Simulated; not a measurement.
# Cs2CeCl6 (P-3m1): V_Cs, q = +1, part 2 of 3

One charge state (+1) of a vacancy in Cs2CeCl6 (P-3m1), run in a cell of 54 host atoms with 1 Cs taken out.

Plane-wave PAW DFT, PBEsol+U (5 eV) and PBE0; relaxation and single points of a defect supercell at fixed charge in a uniform background.

So far: The structure; Geometry, PBEsol+U (5 eV).

In doubt: a part-filled 4f shell, where there is one, can sit in one of many states (steps 2, 3), so energies may not be the lowest and differences between runs may mislead; derivatives with an open 4f shell can jump between states (steps 2, 3), which bears on forces and vibrations.

## Step 2: Geometry, PBEsol+U (5 eV) (continued)

Level of this step: plane-wave PAW DFT, PBEsol+U; relaxation of all atoms of a supercell at fixed charge in a uniform background; PAW set soft_1.

The steps of the relaxation:

```csv
step,energy less that of the first step (eV),largest force component (eV/Å)
1,0.0000,0.6620
2,-0.2343,0.2450
3,-0.2901,0.0268
4,-0.2932,0.0106
```

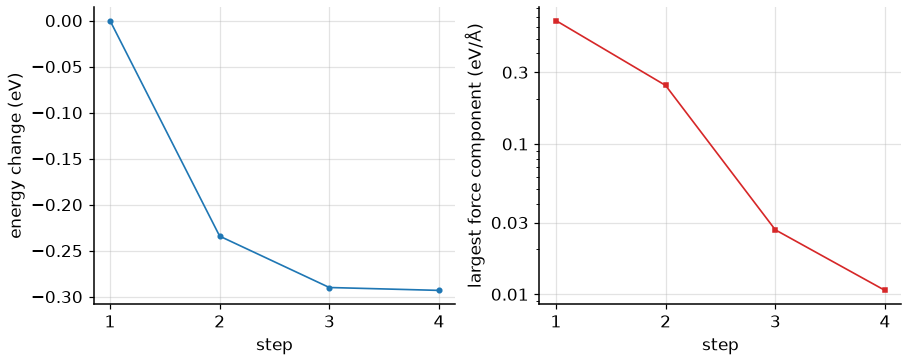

Energy and largest force along the relaxation.

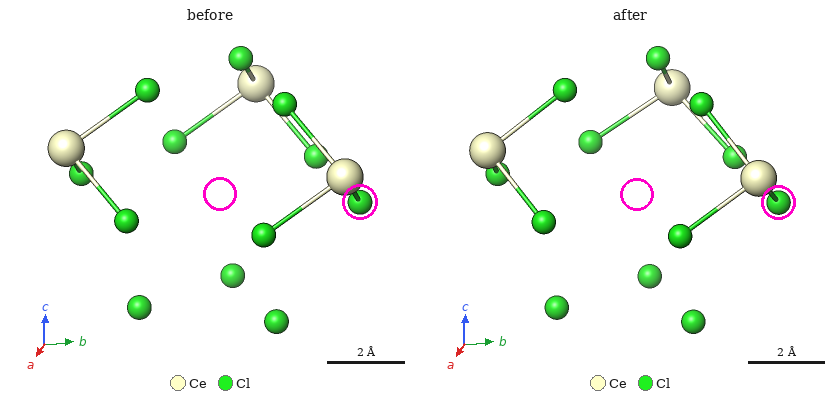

Before and after: the atoms that start within 5 Å of the centre. Cl17, which moves most, is ringed if it is among them. A ring with no atom in it marks the empty centre. Bonds to atoms that aren't drawn are left out.

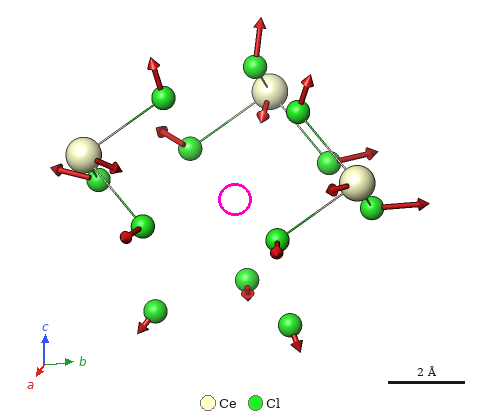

Displacements in the relaxation from the typed sites near the centre, exaggerated, the mean shift taken out; the longest in the cell stands for 0.09 Å. A ring marks the centre wherever it is empty. Bonds to atoms that aren't drawn are left out.

The atoms that moved most (Å, from the sites as typed, ahead of the random displacement, the mean shift of all atoms taken out):

```csv
atom,dx,dy,dz,length
Cl17,-0.073,0.057,0.005,0.093
Cl16,0.016,-0.089,0.001,0.090
Cl12,0.067,0.057,0.005,0.088
Cl11,0.083,0.029,0.004,0.088
Cl10,-0.082,0.030,0.007,0.088
Cl13,-0.014,-0.086,0.009,0.087
Cs3,0.062,-0.034,0.038,0.081
Cs2,0.000,0.070,0.039,0.080
```

The largest force component ends at 0.0106 eV/Å, within the tolerance of 0.02 eV/Å. The energy fell by 0.29 eV, counted from the randomly displaced start.

The atoms nearest to the centre after the run:

| atom | distance (Å) |
| --- | --- |
| Cl23 | 3.693 |
| Cl25 | 3.696 |
| Cl20 | 3.698 |
| Cl47 | 3.756 |
| Cl50 | 3.757 |
| Cl52 | 3.766 |
| Cl13 | 3.796 |
| Cl16 | 3.798 |
| Cl11 | 3.800 |
| Cl10 | 3.801 |
| Cl12 | 3.804 |
| Cl17 | 3.808 |

## Step 3: Single point on the relaxed structure

The relaxed structure is kept and the sampling changed to a 2×2×2 shifted mesh. This run also reports how far each state near the gap is spread, and the spin density at the nuclei.

The sampling is now a 2×2×2 shifted mesh.

qp1_M2.semi/input.yaml reads:

```yaml
crystal:
  checkpoint: "../qp1_M2.relax_smeared.run"
  host: checkpoint
total_charge: 1
basis:
  ecutwfc: 420
  xc_grid: 2
hamiltonian:
  xc: pbesol
  hubbard:
    sites: [{ species: Ce, l: f, u_eff: 5.0 }]
    projectors: ortho-atomic
  pseudopotentials: { kind: paw, paw: { folder: soft_1 }, xc_functional: pbe }
kpoints:
  mp_grid: { grid: [2, 2, 2], shift: [0.5, 0.5, 0.5] }
magnetization:
  spin_polarized: true
  initial_magnetization: 2
  spin_locking: { lock_magnetization: hard }
scf:
  occupations: { method: fermi_dirac, width: 0.01 }
  max_iter: 100
output:
  forces: true
  charged_corrections:
    epsilon: [3.27, 3.27, 3.08]
    static_epsilon: [9.02, 9.02, 7.33]
    defect_position: [0.666667, 0.666667, 0.367967]
  eigenvalues: true
  eigenstates: { localisation: true }
  populations: true
  efg: {}
  write_density: true
  write_potential: true
  volumetric_format: npy
checkpoint:
  read: "../qp1_M2.relax_smeared.run"
  write: "../qp1_M2.semi.run"
  compress: false
  write_wavefunctions: false
  write_every: 100000
```

Started as:

```bash
$ dft run input.yaml --threads 4 --pin off --max-ram 17899MiB --backend cpu --events-out ev --progress --plain --runs-dir out
```

Numbers of over 12 decimals in the logs are rounded to 6 here.

The program printed:

```text
[...]
crystal.checkpoint: the structure is that of <dir>, a `relax` run, at its step 4: its result, under pbesol at a charge of 1 e; 53 atoms read, 0 with a starting moment; crystal.structure_sha256 for this input is
Cs, Ce: output.efg is read without spin–orbit coupling, which moves field gradients at and beside such atoms by some per cent and up to a factor of two; PAW files take it under magnetization.noncollinear and magnetization.spin_orbit
[...]
Crystal: 53 atoms, lattice volume = 1724.988 Å³
Basis set: ecut = 420 eV, 33845 PW (Γ), exchange–correlation on 180×180×162 points (8 copies of the dense FFT grid, shifted against one another)
Bands: 265, of which v1, the nominal top of the filled ones, is band 211 counted from 1 (210 counted from 0)
Symmetry: 1 space group operations
[...]
k-points: 4 of 8 (time reversal used)
[...]
Stability of the state it starts from, as read at its close in the collinear treatment: not read negative (Ritz values of 1 − χ₀K, real part plus size of imaginary part, from 0.98 to 1.2, by its mixing steps under no symmetry); [...]
Starting moments: Σ|m| = 2 μB on 53 of 53 sites; this step starts from the density that it was given
[...]
iter 1 solved again at ethr=5.05e-6 eV; its pass at ethr=3.10e-3 eV (dr2=2.13e-2 eV) is discarded
[...]
SCF iter  17: F=-138638.347692 eV  HF=-138638.347692 eV  |F-HF|=5.27e-9  |Δ(HF+E_count)|=   5.24e-9  Δρ=2.92e-7 (↑1.86e-7 ↓2.92e-7)  dr2=1.07e-8  dr2_m=3.74e-10  M=2.000 μB ∫|m|=2.306 μB  ethr=1.32e-11  ⟨swp⟩=6.0  Hψ=11908  notcnv=0
SCF 1 converged in 17 iterations: F = -138638.347692 eV  dr2 = 1.07e-8
[...]
WARN: The input density's exchange-correlation potential varies sharply where the density is thin. Do not read a vacuum level from v_tot or v_xc, or from such a field of the output density. [...]
SCF converged after 17 iterations
[...]
Magnetization: 2.0000 μB (212.0000 up, 210.0000 down)
Absolute magnetization: 2.3056 μB (∫|ρ↑−ρ↓|, with the PAW one-centre terms)
[...]
Per-site moments (μB) at R_I (Å): [(-0.000177901, 1.483282), (-0.000173611, 1.481561), (-0.000178489, 1.481832), [... 50 left out ...]
Free energy (F): -138638.347692 eV
[...]
Internal energy: -138638.329924 eV  (E = F + TS)
E sigma→0 (E₀):  -138638.338808 eV
Entropy (-TS):   -0.017768 eV (-0.335 meV/atom)
Fermi energy:    2.005669 (↑ 3.016366, ↓ 2.005180) eV
[...]
--- Forces (eV/Å), atoms counted from 1 ---
  atom   1  Cs    -0.00374061    -0.00363817     0.00488866
  atom   2  Cs     0.00029217     0.00752193     0.00490081
  [... 7 atoms left out ...]
  atom  10  Cl    -0.00544983    -0.00836905     0.00660986
  atom  11  Cl     0.00564469    -0.00646013     0.00679433
  [... 1 atom left out ...]
  atom  13  Cl    -0.01045386    -0.00154881     0.00570127
  [... 2 atoms left out ...]
  atom  16  Cl     0.00923850    -0.00076235     0.00731431
  [... 3 atoms left out ...]
  atom  20  Cl    -0.00056966     0.00825139     0.00462139
  [... 2 atoms left out ...]
  atom  23  Cl     0.00770822    -0.00459574     0.00107466
  [... 1 atom left out ...]
  atom  25  Cl    -0.00747932    -0.00485795     0.00341178
  [... 21 atoms left out ...]
  atom  47  Cl    -0.00011581     0.00110255     0.01238736
  [... 2 atoms left out ...]
  atom  50  Cl     0.00358809    -0.00200956     0.00989479
  [... 1 atom left out ...]
  atom  52  Cl    -0.00305411    -0.00302198     0.00860235
  [... 1 atom left out ...]
  max |Σ_I F_I| component: 5.81e-6 eV/Å
--- PAW observables at the nuclei: V_zz in 10²¹ V/m², potentials from the cell's mean, atoms counted from 1 ---
  [... 18 lines on atoms farther from the defect left out ...]
  atom  10  Cl V_zz =    +2.498980   η = 0.6979   by run symmetry: allowed
            electrostatic potential = -1774.234539 V   contact ρ = 24198.871403 e/Å³   contact ρ_s (e/Å³): all electrons +0.024448, valence +0.054749
  atom  11  Cl V_zz =    +2.531412   η = 0.6253   by run symmetry: allowed
[...]
atom  13  Cl V_zz =    +2.546751   η = 0.6701   by run symmetry: allowed
[...]
atom  16  Cl V_zz =    +2.534836   η = 0.6496   by run symmetry: allowed
[...]
atom  20  Cl V_zz =    +1.782596   η = 0.1012   by run symmetry: allowed
[...]
atom  23  Cl V_zz =    +1.808878   η = 0.3233   by run symmetry: allowed
[...]
atom  25  Cl V_zz =    +1.844306   η = 0.3330   by run symmetry: allowed
[...]
atom  47  Cl V_zz =    +2.033535   η = 0.7800   by run symmetry: allowed
[...]
atom  50  Cl V_zz =    +2.066446   η = 0.6352   by run symmetry: allowed
[...]
atom  52  Cl V_zz =    +2.000248   η = 0.7592   by run symmetry: allowed
[...]
F Makov-Payne    = n/a  (the rows are of the electrons' constant alone; dft place-levels tells what screens the charge)
[...]
--- Band table (eV; the first three rows and the last of 8) ---
[...]
[... further k-points left out ...]
Occupation matrices written to <dir>
--- Löwdin populations: 53 sites ---
  site symbol       q [e]    m [muB]
     0     Cs      8.2164    -0.0006
     1     Cs      8.2163    -0.0006
  [... 7 atoms left out ...]
     9     Cl      7.2631     0.0737
    10     Cl      7.2638     0.0722
  [... 1 atom left out ...]
    12     Cl      7.2645     0.0707
  [... 2 atoms left out ...]
    15     Cl      7.2643     0.0713
  [... 3 atoms left out ...]
    19     Cl      7.2534     0.0572
  [... 2 atoms left out ...]
    22     Cl      7.2540     0.0556
  [... 1 atom left out ...]
    24     Cl      7.2549     0.0542
  [... 21 atoms left out ...]
    46     Cl      7.2498     0.0966
  [... 2 atoms left out ...]
    49     Cl      7.2515     0.0937
  [... 1 atom left out ...]
    51     Cl      7.2501     0.0972
  [... 1 atom left out ...]
  spilling = 0.002949 (of n_electrons = 422.000000)
```

Run time: 6.9 min. Hardware: 4 threads of Arm Neoverse V2, shared host; peak memory 9 GiB.

Under PBEsol+U (5 eV) at a 2×2×2 shifted mesh the largest force component on this structure is 0.03 eV/Å.

States next to the filling edge at the first k-point, on the run's own zero (eigenstates.tsv). The participation number counts the atoms that a state is spread over, of 53; bands count from 0.

```csv
spin,band,energy (eV),occupation,participation,largest share on,share
down,205,1.942,1.00,33.7,Cl20,0.05
down,206,1.953,0.99,32.6,Cl46,0.04
down,207,1.971,0.97,24.7,Cl25,0.08
down,208,1.973,0.96,27.4,Cl20,0.08
down,209,1.985,0.88,32.1,Cl51,0.05
down,210,2.011,0.36,23.7,Cl50,0.09
down,211,2.015,0.28,25.7,Cl47,0.10
down,212,4.028,0.00,3.7,Ce34,0.32
down,213,4.038,0.00,3.6,Ce33,0.32
down,214,4.048,0.00,3.8,Ce33,0.43
down,215,4.061,0.00,4.0,Ce33,0.37
up,206,1.892,1.00,27.2,Cl46,0.06
up,207,1.903,1.00,29.4,Cl52,0.07
up,208,1.904,1.00,31.8,Cl47,0.07
up,209,1.926,1.00,28.8,Cl44,0.05
up,210,1.936,1.00,30.1,Cl25,0.06
up,211,1.938,1.00,33.5,Cl20,0.05
up,212,4.071,0.00,3.7,Ce35,0.32
up,213,4.077,0.00,3.6,Ce33,0.35
up,214,4.087,0.00,4.5,Ce33,0.38
up,215,4.100,0.00,4.2,Ce33,0.40
up,216,4.100,0.00,3.7,Ce34,0.39
```

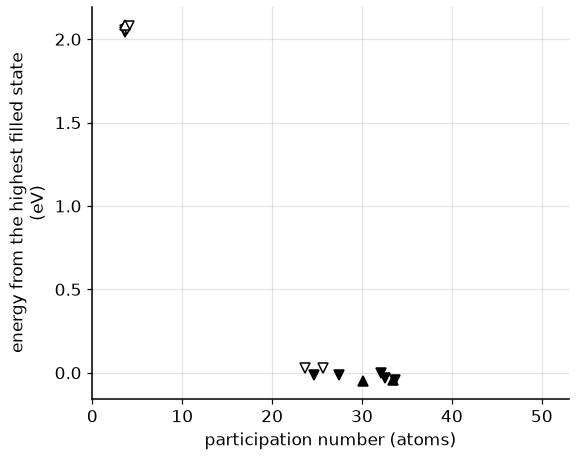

States next to the filling edge at the first k-point: energy against spread. Filled marks are occupied, open marks empty; triangles up and down are the spins.

Valence electrons by atom (Löwdin), nearest atoms first, with the excess over far atoms of the same element, which can also hold differences between inequivalent host sites (the log counts sites from 0):

| atom | distance from the centre (Å) | electrons | excess |
| --- | --- | --- | --- |
| Cl23 | 3.69 | 7.254 | -0.042 |
| Cl25 | 3.70 | 7.255 | -0.041 |
| Cl20 | 3.70 | 7.253 | -0.042 |
| Cl47 | 3.76 | 7.250 | -0.046 |
| Cl50 | 3.76 | 7.252 | -0.044 |
| Cl52 | 3.77 | 7.250 | -0.046 |
| Cl13 | 3.80 | 7.264 | -0.031 |
| Cl16 | 3.80 | 7.264 | -0.031 |

The largest moments in the atoms' spheres: Cl52 0.08, Cl47 0.08, Cl50 0.08, Cl10 0.06, Cl11 0.06, Cl17 0.06 μB.

Isotropic hyperfine couplings from the contact spin densities (Fermi contact term with core polarisation, no dipolar part), the largest:

```csv
atom,isotope,distance from the centre (Å),contact spin density (e/Å³),A (MHz)
Cs5,133Cs,7.43,-0.0347,-1.5
Cs4,133Cs,7.43,-0.0346,-1.5
Cs29,133Cs,5.33,-0.0322,-1.4
Cs28,133Cs,5.32,-0.0321,-1.4
Cs27,133Cs,5.32,-0.0320,-1.4
Cs32,133Cs,6.00,-0.0299,-1.3
Cl47,35Cl,3.76,0.0345,1.1
Cs2,133Cs,5.06,-0.0255,-1.1
Cs3,133Cs,5.07,-0.0255,-1.1
Cs1,133Cs,5.07,-0.0254,-1.1
```

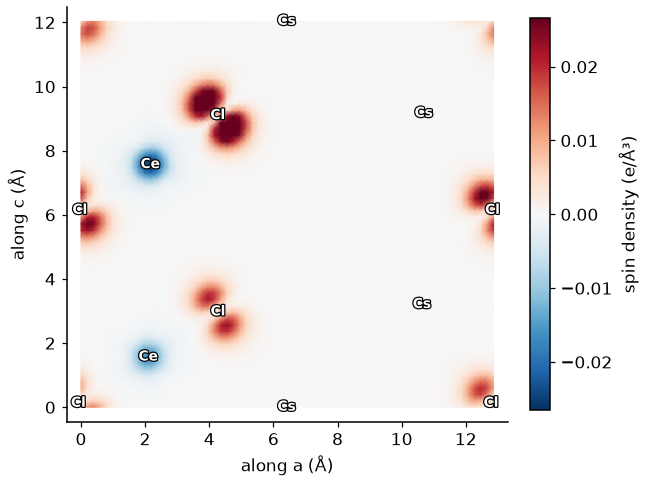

Spin density in the ac plane at fractional y = 0.667, through the centre, with atoms of Cs and Ce and Cl within 0.45 Å of it.

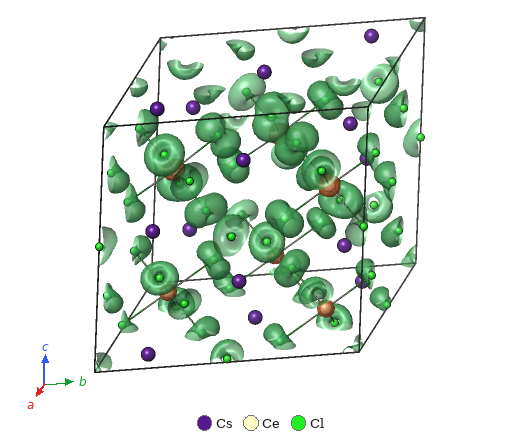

Surfaces of spin density = ±0.0086 e/Å³, which hold about 50 % of the integral of its size. The two colours are the two signs.

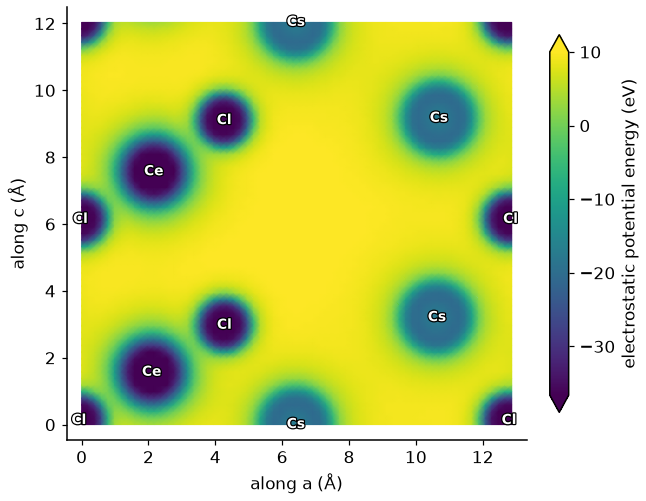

Electrostatic potential energy in the ac plane at fractional y = 0.667, through the centre, with atoms of Cs and Ce and Cl within 0.45 Å of it. With pseudopotentials it is smooth inside the atoms' cores, unlike the true potential.

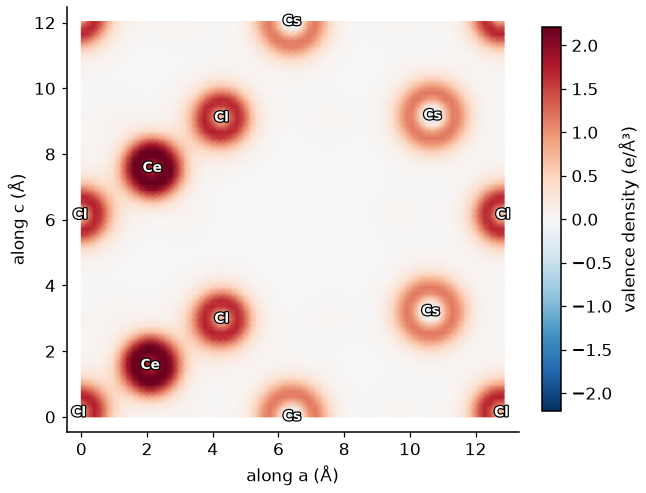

Valence density in the ac plane at fractional y = 0.667, through the centre, with atoms of Cs and Ce and Cl within 0.45 Å of it. It is the smooth field of the valence electrons, not physical close to the nuclei.

(Part 2 of 3 ends here.)

[Logs are printed without paths, hosts, clocks, repeated set-up lines and the standing remarks that a program may print on its own settings, such as how far it seeks lower states.]

[Hosts, paths, dates, database ids (printed as entryN), source tags and the programs' standing remarks are cut or masked in the printed files.]

[A defect's name tells the site on which it was built; relaxed atoms can leave that site.]

[For some hosts the program warned that the k-mesh of the response run may be too coarse for force constants and the static dielectric constant; such warnings are not shown here.]
